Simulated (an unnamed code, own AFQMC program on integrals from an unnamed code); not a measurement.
# BGeH (triplet): AFQMC on the coupled-cluster ladder at angle Ge1–B2–H3 = 70.4°, cc-pVDZ

How near does AFQMC come to the top of the ladder for BGeH (triplet)?

Program: unnamed code, Gaussian basis, and an in-house AFQMC program on its integrals; all values are calculated. Level of theory: cc-pVDZ, frozen cores. These are calculated values, not measurements.

The runs, in order: PBE (unrestricted); r2SCAN (unrestricted); PBE0 (unrestricted); B3LYP (unrestricted); wB97M-V (unrestricted); B2PLYP (unrestricted); CCSD(T) on UHF; CCSDT(Q) on UHF; Phaseless AFQMC, CISD trial on UHF; Phaseless AFQMC, single-determinant trial on UHF; Free-projection AFQMC, CISD trial on UHF; Phaseless AFQMC, CID trial on UHF; Phaseless AFQMC, first-order trial on UHF.

8 further runs of the same task are left out: 8 that didn't finish.

## 1. The system

The geometry derives from a PBE0/def2-TZVP stationary point (not a proven minimum). One angle is set to the value named; bond lengths are kept. No spin-orbit coupling is included. The filled d shell of Ge may be among the frozen orbitals whatever the setting's name suggests; the logs give the count.

3 atoms, charge 0, spin multiplicity 3.

Atoms are counted from 1 here; the program's logs count them from 0.

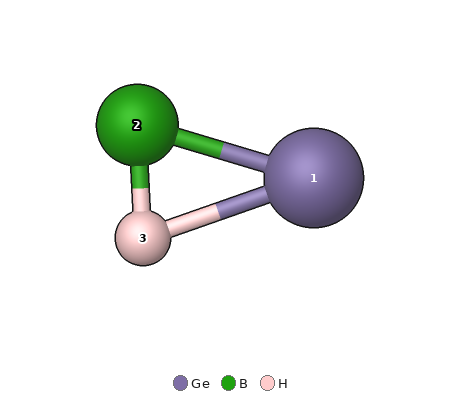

The structure; germanium purple, boron green, hydrogen pink; atoms are numbered from 1 in the order of the file.

## 2. PBE (unrestricted)

in.yaml

```yaml
crystal:
  periodic: [false, false, false]
  atoms:
    - {symbol: Ge, position_ang: [0.210283, 0.000000, 0.164691]}
    - {symbol: B, position_ang: [-1.375241, 0.000000, -0.953774]}
    - {symbol: H, position_ang: [-0.404049, 0.000000, -1.638874]}
basis:
  gaussian: {orbitals: cc-pVDZ}
magnetization: {spin_polarized: true, initial_magnetization: 2}
hamiltonian: {xc: {name: PBE}}
output: {orbitals: {seedname: orbitals}}
```

Run with:

```
> dft run in.yaml --threads 1 --pin off --events-out ev --progress --plain --max-ram 1382MiB
```

Output:

```text
Functional definition: PBE
  name "PBE"
  cite "Perdew, Burke & Ernzerhof, Phys. Rev. Lett. 77, 3865 (1996) doi:10.1103/PhysRevLett.77.3865"
  parent pbe
  parameter kappa = 0.804
  parameter beta = 0.06672455060314922
  exchange = pbe_x(kappa = kappa, mu = beta*pi^2/3)
  correlation = pbe_c(beta = beta)
587 factors; their error is unknown
mean field evaluation 1: about -57191.2521 eV, gradient 2.4e1 eV
mean field evaluation 2: about -57163.0975 eV, gradient 5.1e1 eV
mean field evaluation 4: about -57195.7636 eV, gradient 4.9e0 eV
mean field evaluation 8: about -57195.9916 eV, gradient 1.4e-1 eV
mean field evaluation 16: about -57195.9773 eV, gradient 4.2e-4 eV
mean field evaluation 32: about -57195.9773 eV, gradient 1.8e-5 eV
mean field -57195.97734577 eV, -2101.9133986310 hartree, gradient 1.8e-5 eV, S^2 2.008745; 3 other end points of the search recorded, 0 dependent functions left out
reference -57195.97737212 eV, -2101.9133995997 hartree; 20, 18 occupied and 26, 28 virtual orbitals, 587 factors
Total energy: -57195.97737212 eV, -2101.9133995997 hartree
```

It took 1.1 s on 1 thread of Intel Xeon 6975P-C (Granite Rapids), shared host.

From the report: ⟨S²⟩ of the determinant 2.009 (pure triplet: 2.00).

## 3. r2SCAN (unrestricted)

Changes to in.yaml since step 2:

```diff
@@ -9,3 +9,2 @@
 magnetization: {spin_polarized: true, initial_magnetization: 2}
-hamiltonian: {xc: {name: PBE}}
-output: {orbitals: {seedname: orbitals}}
+hamiltonian: {xc: {name: r2SCAN}}
```

The command is unchanged.

Output:

```text
Functional definition: r2SCAN
  name "r2SCAN"
  cite "Furness, Kaplan, Ning, Perdew & Sun, J. Phys. Chem. Lett. 11, 8208 (2020) doi:10.1021/acs.jpclett.0c02405"
  cite "Furness, Kaplan, Ning, Perdew & Sun, J. Phys. Chem. Lett. 11, 9248 (2020) doi:10.1021/acs.jpclett.0c03077"
  parent r2scan
  parameter k0 = 0.174
  parameter k1 = 0.065
  parameter a1 = 4.9479
  exchange = r2scan_x(k0 = k0, k1 = k1, a1 = a1)
  correlation = r2scan_c
587 factors; their error is unknown
mean field evaluation 1: about -57201.3886 eV, gradient 2.0e1 eV
mean field evaluation 2: about -57181.6690 eV, gradient 4.5e1 eV
mean field evaluation 4: about -57204.8472 eV, gradient 2.7e0 eV
mean field evaluation 8: about -57204.9171 eV, gradient 1.2e-1 eV
mean field evaluation 16: about -57204.9030 eV, gradient 9.0e-4 eV
mean field -57204.90298513 eV, -2102.2414098277 hartree, gradient 3.5e-5 eV, S^2 2.023726; 0 other end points of the search recorded, 0 dependent functions left out
reference -57204.90299419 eV, -2102.2414101606 hartree; 20, 18 occupied and 26, 28 virtual orbitals, 587 factors
Total energy: -57204.90299419 eV, -2102.2414101606 hartree
```

Wall time 1.6 s (1 thread of Intel Xeon 6975P-C (Granite Rapids), shared host).

From the report: ⟨S²⟩ of the determinant 2.024 (pure triplet: 2.00).

## 4. PBE0 (unrestricted)

Changes to in.yaml since step 3:

```diff
@@ -9,2 +9,3 @@
 magnetization: {spin_polarized: true, initial_magnetization: 2}
-hamiltonian: {xc: {name: r2SCAN}}
+hamiltonian: {xc: {name: PBE0}}
+output: {orbitals: {seedname: orbitals}}
```

Same command.

Output:

```text
Functional definition: PBE0
  name "PBE0"
  cite "Adamo & Barone, J. Chem. Phys. 110, 6158 (1999) doi:10.1063/1.478522"
  cite "Perdew, Burke & Ernzerhof, Phys. Rev. Lett. 77, 3865 (1996) doi:10.1103/PhysRevLett.77.3865"
  parent pbe
  parameter a = 0.25
  parameter kappa = 0.804
  parameter beta = 0.06672455060314922
  exchange = (1 - a)*pbe_x(kappa = kappa, mu = beta*pi^2/3) + a*exact_x
  correlation = pbe_c(beta = beta)
506 factors; integrals over basis functions are off by at most 1.0e-3 eV
mean field evaluation 1: about -57194.7112 eV, gradient 1.8e1 eV
mean field evaluation 2: about -57186.1363 eV, gradient 3.4e1 eV
mean field evaluation 4: about -57197.4442 eV, gradient 1.3e0 eV
mean field evaluation 8: about -57197.4996 eV, gradient 9.2e-2 eV
mean field evaluation 16: about -57197.5002 eV, gradient 1.3e-3 eV
mean field -57197.50017158 eV, -2101.9693614476 hartree, gradient 8.1e-5 eV, S^2 2.015307; 0 other end points of the search recorded, 0 dependent functions left out
reference -57197.50019137 eV, -2101.9693621748 hartree; 20, 18 occupied and 26, 28 virtual orbitals, 506 factors
Total energy: -57197.50019137 eV, -2101.9693621748 hartree
```

It took 0.99 s on 1 thread of Intel Xeon 6975P-C (Granite Rapids), shared host.

From the report: ⟨S²⟩ of the determinant 2.015 (pure triplet: 2.00).

## 5. B3LYP (unrestricted)

Changes to in.yaml since step 4:

```diff
@@ -9,3 +9,2 @@
 magnetization: {spin_polarized: true, initial_magnetization: 2}
-hamiltonian: {xc: {name: PBE0}}
-output: {orbitals: {seedname: orbitals}}
+hamiltonian: {xc: {name: B3LYP}}
```

Same command.

Output:

```text
Functional definition: B3LYP
  name "B3LYP"
  cite "Stephens, Devlin, Chabalowski & Frisch, J. Phys. Chem. 98, 11623 (1994) doi:10.1021/j100096a001"
  cite "Becke, Phys. Rev. A 38, 3098 (1988) doi:10.1103/PhysRevA.38.3098"
  cite "Lee, Yang & Parr, Phys. Rev. B 37, 785 (1988) doi:10.1103/PhysRevB.37.785"
  cite "Vosko, Wilk & Nusair, Can. J. Phys. 58, 1200 (1980) doi:10.1139/p80-159"
  parameter a0 = 0.2
  parameter ax = 0.72
  parameter ac = 0.81
  exchange = (1 - a0 - ax)*slater_x + ax*b88_x + a0*exact_x
  correlation = (1 - ac)*vwn_rpa_c + ac*lyp_c
506 factors; integrals over basis functions are off by at most 1.0e-3 eV
mean field evaluation 1: about -57203.7099 eV, gradient 1.9e1 eV
mean field evaluation 2: about -57190.3795 eV, gradient 4.0e1 eV
mean field evaluation 4: about -57206.9386 eV, gradient 1.8e0 eV
mean field evaluation 8: about -57206.9952 eV, gradient 2.0e-1 eV
mean field evaluation 16: about -57206.9968 eV, gradient 9.5e-4 eV
mean field -57206.99679568 eV, -2102.3183559460 hartree, gradient 6.5e-5 eV, S^2 2.010269; 0 other end points of the search recorded, 0 dependent functions left out
reference -57206.99696946 eV, -2102.3183623324 hartree; 20, 18 occupied and 26, 28 virtual orbitals, 506 factors
Total energy: -57206.99696946 eV, -2102.3183623324 hartree
```

Wall time 1 s (1 thread of Intel Xeon 6975P-C (Granite Rapids), shared host).

From the report: ⟨S²⟩ of the determinant 2.010 (pure triplet: 2.00).

## 6. wB97M-V (unrestricted)

Changes to in.yaml since step 5:

```diff
@@ -9,2 +9,3 @@
 magnetization: {spin_polarized: true, initial_magnetization: 2}
-hamiltonian: {xc: {name: B3LYP}}
+hamiltonian: {xc: {name: wB97M-V}}
+output: {orbitals: {seedname: orbitals}}
```

Same command.

Output:

```text
Functional definition: wB97M-V
  name "wB97M-V"
  cite "Mardirossian & Head-Gordon, J. Chem. Phys. 144, 214110 (2016) doi:10.1063/1.4952647"
  cite "Becke, J. Chem. Phys. 107, 8554 (1997) doi:10.1063/1.475007"
  cite "Vydrov & Van Voorhis, J. Chem. Phys. 133, 244103 (2010) doi:10.1063/1.3521275"
  # Of w^i u^j: cxij and so on, Table III.
  parameter omega = 0.3/bohr
  parameter cx = 0.15
  parameter cx01 = 1.007
  parameter cx10 = 0.259
  parameter css00 = 0.443
  parameter css04 = -1.437
  parameter css10 = -4.535
  parameter css20 = -3.390
  parameter css43 = 4.278
  parameter cos00 = 1.000
  parameter cos10 = 1.358
  parameter cos20 = 2.924
  parameter cos21 = -8.812
  parameter cos60 = -1.390
  parameter cos61 = 9.142
  parameter b = 6.0
  parameter c = 0.01
  gx(w, u) = 1 - cx + cx01*u + cx10*w
  gss(w, u) = css00 + css04*u^4 + css10*w + css20*w^2 + css43*w^4*u^3
  gos(w, u) = cos00 + cos10*w + (cos20 + cos21*u)*w^2 + (cos60 + cos61*u)*w^6
  exchange = spin_sum(e_x_unif_sr(omega)*gx(b97_w, b97_u_x)) + cx*exact_x_sr(omega) + exact_x_lr(omega)
  correlation = spin_sum(e_c_pw_mod_same_spin*gss(b97_w, b97_u_same))
      + integral(e_c_pw_mod_opposite_spin*gos(b97_w_opposite, b97_u_opposite)) + vv10(b, c)
506 factors; integrals over basis functions are off by at most 1.0e-3 eV
148 factors; integrals over basis functions are off by at most 5.5e-6 eV
mean field evaluation 1: about -57200.6965 eV, gradient 1.1e1 eV
mean field evaluation 2: about -57201.0182 eV, gradient 1.0e1 eV
mean field evaluation 4: about -57201.9402 eV, gradient 6.3e-1 eV
mean field evaluation 8: about -57201.9915 eV, gradient 8.7e-2 eV
mean field evaluation 16: about -57201.9923 eV, gradient 2.3e-3 eV
mean field -57201.99232116 eV, -2102.1344448995 hartree, gradient 7.1e-5 eV, S^2 2.013895; 2 other end points of the search recorded, 0 dependent functions left out
reference -57201.99235018 eV, -2102.1344459660 hartree; 20, 18 occupied and 26, 28 virtual orbitals, 506 factors
Total energy: -57201.99235018 eV, -2102.1344459660 hartree
```

Run time: 3.5 s. Hardware: 1 thread of Intel Xeon 6975P-C (Granite Rapids), shared host.

From the report: ⟨S²⟩ of the determinant 2.014 (pure triplet: 2.00).

## 7. B2PLYP (unrestricted)

Changes to in.yaml since step 6:

```diff
@@ -9,3 +9,3 @@
 magnetization: {spin_polarized: true, initial_magnetization: 2}
-hamiltonian: {xc: {name: wB97M-V}}
-output: {orbitals: {seedname: orbitals}}
+hamiltonian: {xc: {name: B2PLYP}}
+correlation: {electrons: outside_noble_gas}
```

Same command.

Output:

```text
Functional definition: B2PLYP
  name "B2PLYP"
  cite "Grimme, J. Chem. Phys. 124, 034108 (2006) doi:10.1063/1.2148954"
  cite "Becke, Phys. Rev. A 38, 3098 (1988) doi:10.1103/PhysRevA.38.3098"
  cite "Lee, Yang & Parr, Phys. Rev. B 37, 785 (1988) doi:10.1103/PhysRevB.37.785"
  parameter a = 0.53
  parameter c = 0.27
  exchange = (1 - a)*b88_x + a*exact_x
  correlation = (1 - c)*lyp_c + c*(mp2_os + mp2_ss)
506 factors; integrals over basis functions are off by at most 1.0e-3 eV
mean field evaluation 1: about -57190.2968 eV, gradient 1.3e1 eV
mean field evaluation 2: about -57190.3265 eV, gradient 1.3e1 eV
mean field evaluation 4: about -57191.9961 eV, gradient 1.4e0 eV
mean field evaluation 8: about -57192.0905 eV, gradient 1.9e-1 eV
mean field evaluation 16: about -57192.0936 eV, gradient 3.3e-3 eV
mean field -57192.09363519 eV, -2101.7706748997 hartree, gradient 6.7e-6 eV, S^2 2.020848; 0 other end points of the search recorded, 0 dependent functions left out
15 core orbitals not correlated: weight in the atoms' cores, before any rotation towards them, 0.999 or more for the frozen orbitals, at most 0.001 for the correlated occupied ones
reference -57192.09374592 eV, -2101.7706789692 hartree; 5, 3 occupied and 26, 28 virtual orbitals, 506 factors
second order -4.67287798 eV of doubles, -0.00000000 eV of singles
Total energy: -57193.35542298 eV, -2101.8170447457 hartree
```

It took 1 s on 1 thread of Intel Xeon 6975P-C (Granite Rapids), shared host.

From the report: ⟨S²⟩ of the determinant 2.021 (pure triplet: 2.00).

## 8. CCSD(T) on UHF

Changes to in.yaml since step 7:

```diff
@@ -9,3 +9,2 @@
 magnetization: {spin_polarized: true, initial_magnetization: 2}
-hamiltonian: {xc: {name: B2PLYP}}
-correlation: {electrons: outside_noble_gas}
+correlation: {method: ccsd_t, electrons: outside_noble_gas, hamiltonian_folder: ham}
```

Same command.

Output:

```text
Functional definition: HF
  name "HF"
  cite "Fock, Z. Phys. 61, 126 (1930) doi:10.1007/BF01340294"
  parent pbe
  exchange = exact_x
  correlation = 0
506 factors; integrals over basis functions are off by at most 1.0e-3 eV
mean field evaluation 1: about -57155.1554 eV, gradient 8.7e0 eV
mean field evaluation 2: about -57155.1890 eV, gradient 8.7e0 eV
mean field evaluation 4: about -57156.3177 eV, gradient 2.2e0 eV
mean field evaluation 8: about -57156.5897 eV, gradient 4.2e-1 eV
mean field evaluation 16: about -57156.6105 eV, gradient 1.3e-5 eV
mean field evaluation 32: about -57155.3806 eV, gradient 5.3e0 eV
mean field evaluation 64: about -57155.4803 eV, gradient 6.1e-4 eV
mean field evaluation 96: about -57154.2109 eV, gradient 6.7e-2 eV
mean field evaluation 128: about -57154.0926 eV, gradient 1.8e-2 eV
mean field -57156.61054912 eV, -2100.4666955382 hartree, gradient 2.4e-6 eV, S^2 2.059380; 9 other end points of the search recorded, 0 dependent functions left out
determinant -57156.61054912 eV, -2100.4666955382 hartree, with singles and doubles -57160.91738682 eV, -2100.6249689044 hartree
determinant -57155.48030790 eV, -2100.4251599394 hartree, with singles and doubles -57159.47109174 eV, -2100.5718185402 hartree
determinant -57154.27080002 eV, -2100.3807113447 hartree, with singles and doubles -57158.30376187 eV, -2100.5289199588 hartree
determinant -57154.21133506 eV, -2100.3785260474 hartree, with singles and doubles -57158.24063353 eV, -2100.5266000352 hartree
determinant -57154.09263194 eV, -2100.3741637882 hartree, with singles and doubles -57157.89230504 eV, -2100.5137991992 hartree
determinant -57153.81054678 eV, -2100.3637973498 hartree, with singles and doubles -57157.59149170 eV, -2100.5027445128 hartree
15 core orbitals not correlated: weight in the atoms' cores, before any rotation towards them, 0.999 or more for the frozen orbitals, at most 0.001 for the correlated occupied ones
reference -57156.61054912 eV, -2100.4666955382 hartree; 5, 3 occupied and 26, 28 virtual orbitals, 506 factors
second order -3.45751634 eV of doubles, -0.00000000 eV of singles
cycle   1  -4.30766858 eV  change   -8.3e-4 eV  update   3.5e-3
cycle   2  -4.31007718 eV  change   -2.4e-3 eV  update   2.8e-3
cycle   3  -4.31065109 eV  change   -5.7e-4 eV  update   1.3e-3
cycle   4  -4.31145507 eV  change   -8.0e-4 eV  update   7.4e-4
cycle   5  -4.31263468 eV  change   -1.2e-3 eV  update   2.5e-4
cycle   6  -4.31290476 eV  change   -2.7e-4 eV  update   9.8e-5
cycle   7  -4.31286384 eV  change    4.1e-5 eV  update   4.3e-5
cycle   8  -4.31284367 eV  change    2.0e-5 eV  update   2.0e-5
cycle   9  -4.31283935 eV  change    4.3e-6 eV  update   1.1e-5
cycle  10  -4.31284151 eV  change   -2.2e-6 eV  update   4.7e-6
perturbative correction -0.19817575 eV, -0.0072828244 hartree
Total energy: -57161.12156638 eV, -2100.6324723646 hartree
```

Run time: 2 s. Hardware: 1 thread of Intel Xeon 6975P-C (Granite Rapids), shared host.

From the report: ⟨S²⟩ of the determinant 2.059 (pure triplet: 2.00); correlation -4.5110 eV; T1 0.044; largest double amplitude 0.09.

This run also writes the integrals to the folder ham.

## 9. CCSDT(Q) on UHF

Changes to in.yaml since step 8:

```diff
@@ -9,2 +9,2 @@
 magnetization: {spin_polarized: true, initial_magnetization: 2}
-correlation: {method: ccsd_t, electrons: outside_noble_gas, hamiltonian_folder: ham}
+correlation: {method: ccsdt_q, electrons: outside_noble_gas}
```

Launched as before.

Output:

```text
Functional definition: HF
  name "HF"
  cite "Fock, Z. Phys. 61, 126 (1930) doi:10.1007/BF01340294"
  parent pbe
  exchange = exact_x
  correlation = 0
896 factors; integrals over basis functions are off by at most 2.2e-7 eV
mean field evaluation 1: about -57155.1508 eV, gradient 8.7e0 eV
mean field evaluation 2: about -57155.1889 eV, gradient 8.7e0 eV
mean field evaluation 4: about -57156.3178 eV, gradient 2.2e0 eV
mean field evaluation 8: about -57156.5897 eV, gradient 4.2e-1 eV
mean field evaluation 16: about -57156.6106 eV, gradient 1.2e-5 eV
mean field evaluation 32: about -57155.5578 eV, gradient 4.6e0 eV
mean field evaluation 64: about -57155.4804 eV, gradient 5.9e-4 eV
mean field evaluation 96: about -57154.2114 eV, gradient 4.7e-3 eV
mean field evaluation 128: about -57154.0927 eV, gradient 4.4e-3 eV
mean field -57156.61061955 eV, -2100.4666981264 hartree, gradient 3.0e-6 eV, S^2 2.059380; 9 other end points of the search recorded, 0 dependent functions left out
determinant -57156.61061955 eV, -2100.4666981264 hartree, with singles and doubles -57160.91745474 eV, -2100.6249714002 hartree
determinant -57155.48038644 eV, -2100.4251628255 hartree, with singles and doubles -57159.47116326 eV, -2100.5718211687 hartree
determinant -57154.27086663 eV, -2100.3807137924 hartree, with singles and doubles -57158.30382551 eV, -2100.5289222976 hartree
determinant -57154.21140870 eV, -2100.3785287540 hartree, with singles and doubles -57158.24073320 eV, -2100.5266036981 hartree
determinant -57154.09271235 eV, -2100.3741667434 hartree, with singles and doubles -57157.89238989 eV, -2100.5138023174 hartree
determinant -57153.81061872 eV, -2100.3637999937 hartree, with singles and doubles -57157.59155953 eV, -2100.5027470056 hartree
15 core orbitals not correlated: weight in the atoms' cores, before any rotation towards them, 0.999 or more for the frozen orbitals, at most 0.001 for the correlated occupied ones
reference -57156.61061955 eV, -2100.4666981264 hartree; 5, 3 occupied and 26, 28 virtual orbitals, 896 factors
second order -3.45752487 eV of doubles, -0.00000000 eV of singles
cycle   1  -3.98898660 eV  change   -5.3e-1 eV  update   9.0e-2
cycle   2  -4.35475118 eV  change   -3.7e-1 eV  update   4.6e-2
cycle   3  -4.50871061 eV  change   -1.5e-1 eV  update   3.2e-2
cycle   4  -4.51821051 eV  change   -9.5e-3 eV  update   1.9e-2
cycle   5  -4.53925086 eV  change   -2.1e-2 eV  update   1.1e-2
cycle   6  -4.55008257 eV  change   -1.1e-2 eV  update   7.0e-3
cycle   7  -4.55226606 eV  change   -2.2e-3 eV  update   3.7e-3
cycle   8  -4.55671485 eV  change   -4.4e-3 eV  update   2.2e-3
cycle   9  -4.55832563 eV  change   -1.6e-3 eV  update   1.1e-3
cycle  10  -4.55699526 eV  change    1.3e-3 eV  update   6.9e-4
cycle  11  -4.55775473 eV  change   -7.6e-4 eV  update   4.1e-4
cycle  12  -4.55795128 eV  change   -2.0e-4 eV  update   2.4e-4
cycle  13  -4.55808560 eV  change   -1.3e-4 eV  update   1.2e-4
cycle  14  -4.55801143 eV  change    7.4e-5 eV  update   6.8e-5
cycle  15  -4.55794641 eV  change    6.5e-5 eV  update   3.1e-5
cycle  16  -4.55796796 eV  change   -2.2e-5 eV  update   1.7e-5
cycle  17  -4.55798798 eV  change   -2.0e-5 eV  update   1.0e-5
cycle  18  -4.55799507 eV  change   -7.1e-6 eV  update   6.0e-6
cycle  19  -4.55798973 eV  change    5.3e-6 eV  update   3.6e-6
cycle  20  -4.55798454 eV  change    5.2e-6 eV  update   1.9e-6
cycle  21  -4.55798378 eV  change    7.6e-7 eV  update   9.7e-7
perturbative correction -0.01515602 eV, -0.0005569734 hartree
Total energy: -57161.18375935 eV, -2100.6347579143 hartree
```

Run time: 7.5 s. Hardware: 1 thread of Intel Xeon 6975P-C (Granite Rapids), shared host.

From the report: ⟨S²⟩ of the determinant 2.059 (pure triplet: 2.00); correlation -4.5731 eV; T1 0.050; largest double amplitude 0.11.

(Continued in part 2 of 2.)
